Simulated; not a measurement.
# PtSe2N2: geometry relaxation (part 1 of 3)

System: PtSe2N2 (slab, 5 atoms in the cell).
Method: DFT PBE+D3(BJ), scalar-relativistic, plane waves, PAW, PAW set soft_1, no spin polarisation.

The structure derives from an entry of the Crystallography Open Database. The input holds or restrains some coordinates. Forces given for the steps count only the free coordinates. Figures and captions count atoms from 1; the log counts them from 0 in places.

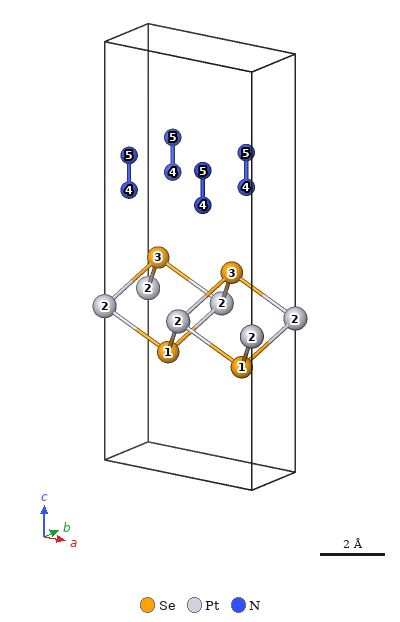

The structure as given in the input (ball-and-stick view of the 2 × 1 repeat of the cell, with the vacuum cut short, seen slightly off an axis; atoms are numbered from 1 in the order of the input). An atom can appear more than once, as a periodic image. Near neighbours in the periodic cell (some may lie outside the picture): Se has 3 Pt at 2.52 Å; Pt has 6 Se at 2.52 Å; N has 1 N at 1.10 Å.

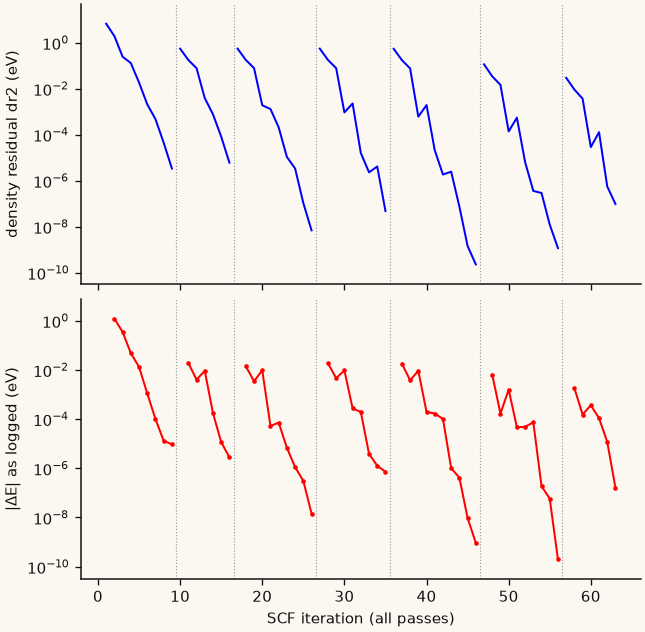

Convergence of the self-consistent field: density residual dr2 and size of the energy change against the SCF iteration. The dotted lines part the SCF passes of the relaxation: geometry steps, rejected trials and re-solves on a re-selected basis. The 7 passes take 7 to 11 iterations each, 63 in all.

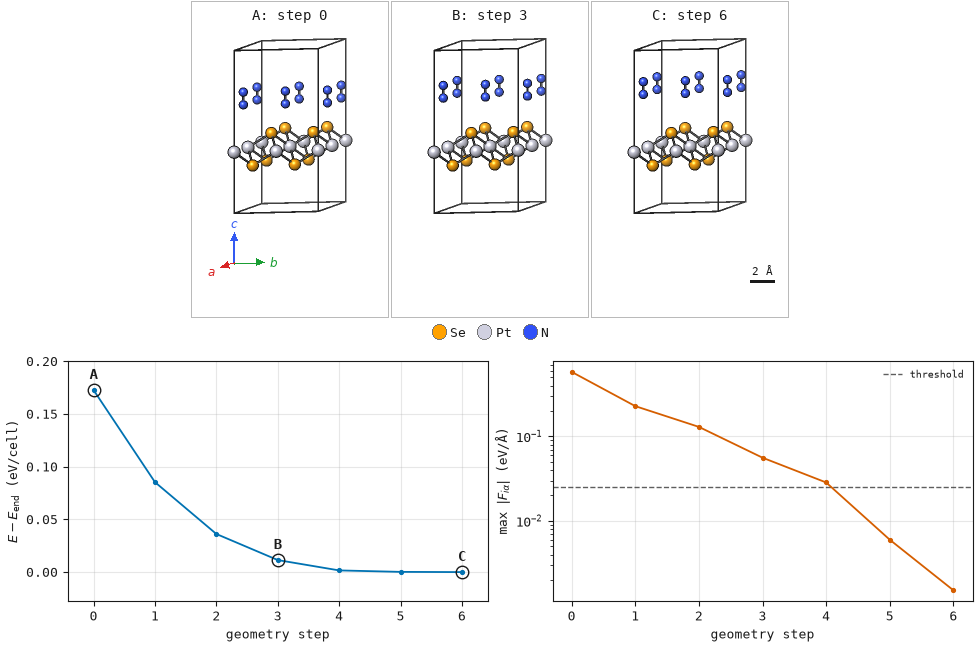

Frames of the restrained relaxation (ball-and-stick view of the 2 × 2 repeat of the cell, with the vacuum cut short, seen slightly off an axis) above the curves, on which the letters mark them (the first geometry is step 0 here and step 1 in the log).

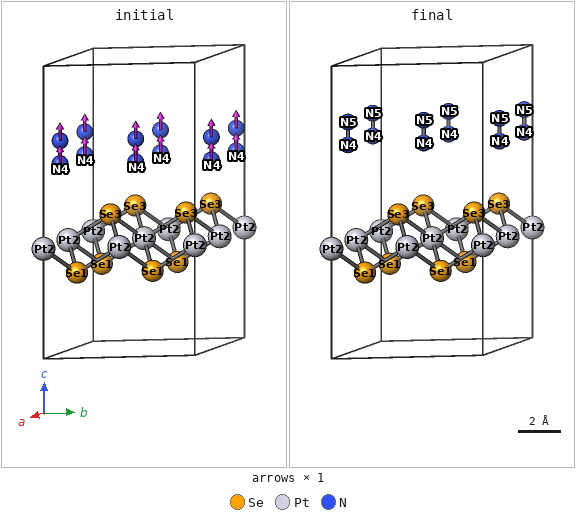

Before (left) and after (right) the restrained relaxation, at one scale (ball-and-stick view of the 2 × 2 repeat of the cell, with the vacuum cut short, seen slightly off an axis). The pink arrows give the displacements, at true length. The largest moves, 0.90 Å, are those of N4 and N5. Se and Pt stay in place. The cell doesn't change. Over 6 geometry steps the energy falls by 0.173 eV per cell of the calculation. Largest force component: 0.58 eV/Å at the start, 0.0015 eV/Å at the end. (Atoms are counted from 1 in the order of the input.)

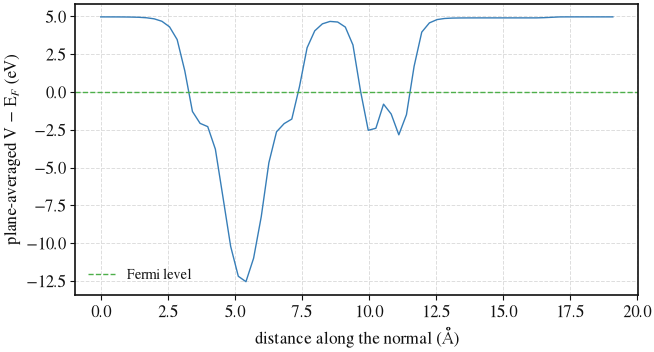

Plane average of the electrostatic potential energy of an electron across the cell, from the Fermi level. The vacuum level lies 4.90 eV above the Fermi level on the upper side and 4.97 eV on the lower.

The input that produced these results follows, with the program's output.

### Input file
```yaml
crystal:
  lattice:
    - [3.7070357568, 0.0, 0.0]
    - [-1.8535178784, 3.2103871381, 0.0]
    - [0.0, 0.0, 19.2490809901]
  atoms:
    - { symbol: Se, position: [0.6666666667, 0.3333333333, 0.2078021284] }
    - { symbol: Pt, position: [0.0, 0.0, 0.2766127119] }
    - { symbol: Se, position: [0.3333333333, 0.6666666667, 0.3454232955] }
    - { symbol: "N", position: [0.3333333333, 1.0, 0.4763386364] }
    - { symbol: "N", position: [0.3333333333, 1.0, 0.5334842217] }
basis:
  ecutwfc: 420
kpoints:
  mp_grid: { grid: [9, 9, 1] }
hamiltonian:
  xc: pbe
  pseudopotentials: { kind: paw, paw: { folder: soft_1 } }
  dispersion: d3bj
scf:
  occupations: { method: gaussian, width: 0.05 }
output:
  forces: true
  eigenvalues: true
relax:
  adjacent_minimum: "off"
  f_tol: 0.025
  max_steps: 16
  constraints: [{ sites: [0, 1, 2] }, { sites: [3, 4], fix: xy }]
efield:
  axis: 3
  dipole_correction: true
  ramp_width: 0.04
```

Run as:
```bash
dft run input.yaml --threads 1 --pin off --max-ram 3072MiB --backend cpu --events-out ev --progress --plain --runs-dir out
```

### Log
```
Engine: dft, aarch64-unknown-linux-gnu
Pseudopotentials: kind: paw
Pseudopotential: Se, paw, valence charge 16, recommended cutoff 420 eV (normal), [file]
Pseudopotential: Pt, paw, valence charge 18, recommended cutoff 420 eV (normal), [file]
Pseudopotential: N, paw, valence charge 5, recommended cutoff 420 eV (normal), [file]
Functional definition: PBE
  parameter kappa = 0.804
  parameter beta = 0.06672455060314922
  exchange = pbe_x(kappa = kappa, mu = beta*pi^2/3)
  correlation = pbe_c(beta = beta)
Crystal: 5 atoms, lattice volume = 229.084 Å³
Basis set: ecut = 420 eV, 4457 PW (Γ), exchange–correlation on 50×50×270 points (8 copies of the dense FFT grid, shifted against one another)
Bands: 36, of which v1, the nominal top of the filled ones, is band 30 counted from 1 (29 counted from 0)
Symmetry: 1 space group operations
Space group: P1 (ITA 1), of the structure as read, at distance tolerance 6.1e-5 Å
k-points: 41 of 81 (time reversal used)
Non-local potential: Se, projectors of the file, l = 0: 2, l = 1: 2, l = 2: 3, l = 3: 1
Non-local potential: Pt, projectors of the file, l = 0: 3, l = 1: 2, l = 2: 2, l = 3: 1
Non-local potential: N, projectors of the file, l = 0: 2, l = 1: 2, l = 2: 1
PAW form: soft (Blöchl's): semilocal exchange-correlation on the pseudo side does not see the compensation charge
PAW one-centre angular grid: Se, 590 points (default); XC on 64 Gauss nodes
PAW one-centre angular grid: Pt, 590 points (default); XC on 64 Gauss nodes
PAW one-centre angular grid: N, 110 points (default); XC on 64 Gauss nodes
Initial density: superposition of atomic densities (neutral atoms: chi_scale 0, normalization atom)
Initial wavefunctions: pseudopotential atomic-orbital guess
Functional: x = pbe(κ = 0.804, μ = 0.2195149727645171), c = pbe(β = 0.06672455060314922)
SCF iter   1: F=—  HF=-24234.556094 eV  |F-HF|=—  |Δ(HF+E_count)|=         —  Δρ=5.90e-2  dr2=6.65e0  ethr=3.10e-3  p=0.000 e·Å  D=5.41e-6 V/Å  ΔV_dip=-0.00 eV  dr2_dipole=3.33e-3  V_vac-E_F(+/−)=4.92/4.92 eV  ⟨swp⟩=7.0  Hψ=6324  notcnv=0
efield: sawtooth ramp at fractional position 0.8506 (placed from the atoms, in the widest stretch of the axis that holds none; the zero of the levels goes with the place), width 0.0400; the density the first Hamiltonian is built on has a dipole p = 0.000 e·Å; the dipole correction subtracts the counter field D = 5.41e-6 V/Å, which shifts the + side's vacuum level by -0.00 eV against the − side's; the planar-averaged density in the ramp window peaks in size at 8.2e-6 e/Å³
preconditioner: auto → Resta (q_TF=auto, 2.182 Å⁻¹)  ε∞=3.2  [insulator: Δε(μ)=1.334 eV  Ē_g=8.977 eV  σ=0.050 eV  W_gap=1.00  n_scr=42 (ndim 8)  ℏωp=13.4 eV  f_vac=0.549  D(μ)=0.00/eV (n_scr^D=0)  ε∞_Penn≈3.2  vacuum switching on, ρ_ref=5.8e-3 e/Å³]
SCF iter   2: F=—  HF=-24233.352878 eV  |F-HF|=—  |Δ(HF+E_count)|=    1.20e0  Δρ=2.64e-2  dr2=1.92e0  ethr=3.10e-3  p=-0.014 e·Å  D=-1.10e-2 V/Å  ΔV_dip=0.21 eV  dr2_dipole=1.07e-2  V_vac-E_F(+/−)=5.67/5.46 eV  ⟨swp⟩=3.0  Hψ=3326  notcnv=0  defer=67
SCF iter   3: F=—  HF=-24233.005757 eV  |F-HF|=—  |Δ(HF+E_count)|=   3.47e-1  Δρ=1.46e-2  dr2=2.44e-1  ethr=3.10e-3  p=0.004 e·Å  D=3.31e-3 V/Å  ΔV_dip=-0.06 eV  dr2_dipole=1.45e-3  V_vac-E_F(+/−)=5.11/5.18 eV  ⟨swp⟩=2.1  Hψ=2187  notcnv=0  defer=77
SCF iter   4: F=—  HF=-24232.958145 eV  |F-HF|=—  |Δ(HF+E_count)|=   4.76e-2  Δρ=4.54e-3  dr2=1.29e-1  ethr=4.06e-4  p=-0.012 e·Å  D=-9.73e-3 V/Å  ΔV_dip=0.19 eV  dr2_dipole=3.21e-2  V_vac-E_F(+/−)=5.06/4.87 eV  ⟨swp⟩=2.3  Hψ=2657  notcnv=0  defer=73
SCF iter   5: F=—  HF=-24232.944922 eV  |F-HF|=—  |Δ(HF+E_count)|=   1.32e-2  Δρ=1.82e-3  dr2=1.84e-2  ethr=2.15e-4  p=0.014 e·Å  D=1.10e-2 V/Å  ΔV_dip=-0.21 eV  dr2_dipole=2.85e-3  V_vac-E_F(+/−)=4.84/5.05 eV  ⟨swp⟩=2.3  Hψ=1732  notcnv=0  defer=73
SCF iter   6: F=—  HF=-24232.943821 eV  |F-HF|=—  |Δ(HF+E_count)|=   1.10e-3  Δρ=6.78e-4  dr2=2.08e-3  ethr=3.07e-5  p=0.011 e·Å  D=8.41e-3 V/Å  ΔV_dip=-0.16 eV  dr2_dipole=2.57e-4  V_vac-E_F(+/−)=4.83/4.99 eV  ⟨swp⟩=1.0  Hψ=1804  notcnv=0  defer=73
SCF iter   7: F=—  HF=-24232.943921 eV  |F-HF|=—  |Δ(HF+E_count)|=   1.00e-4  Δρ=3.83e-4  dr2=4.71e-4  ethr=3.46e-6  p=0.009 e·Å  D=6.87e-3 V/Å  ΔV_dip=-0.13 eV  dr2_dipole=3.59e-7  V_vac-E_F(+/−)=4.83/4.96 eV  ⟨swp⟩=2.0  Hψ=1990  notcnv=0  defer=73
SCF iter   8: F=—  HF=-24232.943934 eV  |F-HF|=—  |Δ(HF+E_count)|=   1.29e-5  Δρ=1.33e-4  dr2=4.43e-5  ethr=7.84e-7  p=0.009 e·Å  D=7.16e-3 V/Å  ΔV_dip=-0.14 eV  dr2_dipole=2.10e-7  V_vac-E_F(+/−)=4.81/4.95 eV  ⟨swp⟩=2.0  Hψ=1803  notcnv=0  defer=73
SCF iter   9: F=-24232.943945 eV  HF=-24232.943943 eV  |F-HF|=1.60e-6  |Δ(HF+E_count)|=   9.44e-6  Δρ=3.62e-5  dr2=3.36e-6  ethr=2.60e-8  p=0.009 e·Å  D=7.02e-3 V/Å  ΔV_dip=-0.14 eV  dr2_dipole=1.35e-8  V_vac-E_F(+/−)=4.81/4.95 eV  ⟨swp⟩=11.8  Hψ=6308  notcnv=0
SCF 1 converged in 9 iterations: F = -24232.943945 eV  dr2 = 3.36e-6
  greatest PAW one-centre occupation: 1.000 electrons in one spin orbital (limit 2), on the Pt atom at site 1 (counted from 0), in its partial waves of l = 0
relax step   1: F+E_penalty+E_count = -24232.94394495 eV  Δ(F+E_penalty+E_count) = +0.000e0 eV  max|allowed force component| = 5.827e-1 eV/Å  Δτ_max = 0.0000 Å  (9 SCF iters, dr2 threshold 1.56e-5 eV, accepted)
Initial density: handed on by an earlier stage of this run
Initial wavefunctions: those handed on with the density
iter 1 solved again at ethr=8.85e-4 eV; its pass at ethr=3.10e-3 eV (dr2=5.31e-1 eV) is discarded
SCF iter   1: F=—  HF=-24233.063908 eV  |F-HF|=—  |Δ(HF+E_count)|=         —  Δρ=3.26e-2  dr2=5.47e-1  ethr=8.85e-4  p=0.009 e·Å  D=7.02e-3 V/Å  ΔV_dip=-0.14 eV  dr2_dipole=4.61e-3  V_vac-E_F(+/−)=4.84/4.98 eV  ⟨swp⟩=1.0  Hψ=5672  notcnv=0  defer=38
efield: sawtooth ramp at fractional position 0.8506 (handed on by an earlier solve), width 0.0400; the density the first Hamiltonian is built on has a dipole p = 0.009 e·Å; the dipole correction subtracts the counter field D = 7.02e-3 V/Å, which shifts the + side's vacuum level by -0.14 eV against the − side's; the planar-averaged density in the ramp window peaks in size at 9.9e-6 e/Å³
preconditioner: auto → Resta (q_TF=auto, 2.182 Å⁻¹)  ε∞=3.2  [insulator: Δε(μ)=1.383 eV  Ē_g=9.023 eV  σ=0.050 eV  W_gap=1.00  n_scr=42 (ndim 8)  ℏωp=13.4 eV  f_vac=0.574  D(μ)=0.00/eV (n_scr^D=0)  ε∞_Penn≈3.2  vacuum switching on, ρ_ref=5.9e-3 e/Å³]
SCF iter   2: F=—  HF=-24233.044589 eV  |F-HF|=—  |Δ(HF+E_count)|=   1.93e-2  Δρ=1.62e-2  dr2=1.76e-1  ethr=8.85e-4  p=-0.011 e·Å  D=-8.66e-3 V/Å  ΔV_dip=0.17 eV  dr2_dipole=6.05e-3  V_vac-E_F(+/−)=5.12/4.96 eV  ⟨swp⟩=2.0  Hψ=2225  notcnv=0  defer=38
SCF iter   3: F=—  HF=-24233.040591 eV  |F-HF|=—  |Δ(HF+E_count)|=   4.00e-3  Δρ=8.50e-3  dr2=7.74e-2  ethr=2.94e-4  p=0.014 e·Å  D=1.09e-2 V/Å  ΔV_dip=-0.21 eV  dr2_dipole=4.45e-3  V_vac-E_F(+/−)=4.78/4.99 eV  ⟨swp⟩=2.5  Hψ=2315  notcnv=0  defer=68
SCF iter   4: F=—  HF=-24233.031470 eV  |F-HF|=—  |Δ(HF+E_count)|=   9.12e-3  Δρ=7.06e-4  dr2=3.88e-3  ethr=1.29e-4  p=0.003 e·Å  D=2.38e-3 V/Å  ΔV_dip=-0.05 eV  dr2_dipole=1.07e-3  V_vac-E_F(+/−)=4.90/4.95 eV  ⟨swp⟩=2.0  Hψ=2558  notcnv=0  defer=78
SCF iter   5: F=—  HF=-24233.031295 eV  |F-HF|=—  |Δ(HF+E_count)|=   1.75e-4  Δρ=4.53e-4  dr2=7.65e-4  ethr=6.46e-6  p=0.008 e·Å  D=6.09e-3 V/Å  ΔV_dip=-0.12 eV  dr2_dipole=5.80e-5  V_vac-E_F(+/−)=4.86/4.98 eV  ⟨swp⟩=2.0  Hψ=1550  notcnv=0  defer=78
SCF iter   6: F=—  HF=-24233.031284 eV  |F-HF|=—  |Δ(HF+E_count)|=   1.16e-5  Δρ=1.44e-4  dr2=8.22e-5  ethr=1.28e-6  p=0.008 e·Å  D=6.37e-3 V/Å  ΔV_dip=-0.12 eV  dr2_dipole=2.42e-6  V_vac-E_F(+/−)=4.85/4.97 eV  ⟨swp⟩=1.2  Hψ=1404  notcnv=0  defer=78
SCF iter   7: F=-24233.031284 eV  HF=-24233.031286 eV  |F-HF|=2.39e-6  |Δ(HF+E_count)|=   2.77e-6  Δρ=3.78e-5  dr2=6.02e-6  ethr=3.54e-8  p=0.009 e·Å  D=6.72e-3 V/Å  ΔV_dip=-0.13 eV  dr2_dipole=1.36e-8  V_vac-E_F(+/−)=4.84/4.97 eV  ⟨swp⟩=10.5  Hψ=6179  notcnv=0
SCF 2 converged in 7 iterations: F = -24233.031284 eV  dr2 = 6.02e-6
relax step   2: F+E_penalty+E_count = -24233.03128411 eV  Δ(F+E_penalty+E_count) = -8.734e-2 eV  max|allowed force component| = 2.289e-1 eV/Å  Δτ_max = 0.1954 Å  (7 SCF iters, dr2 threshold 2.12e-5 eV, accepted)
iter 1 solved again at ethr=8.88e-4 eV; its pass at ethr=3.10e-3 eV (dr2=5.33e-1 eV) is discarded
```

Timing: the PBE+D3(BJ) relaxation behind this (5 atoms in its input) took 3.9 min of wall time on one thread of Arm Neoverse V2, with a peak memory of 0.57 GiB. The host was shared, and the program was a development build.
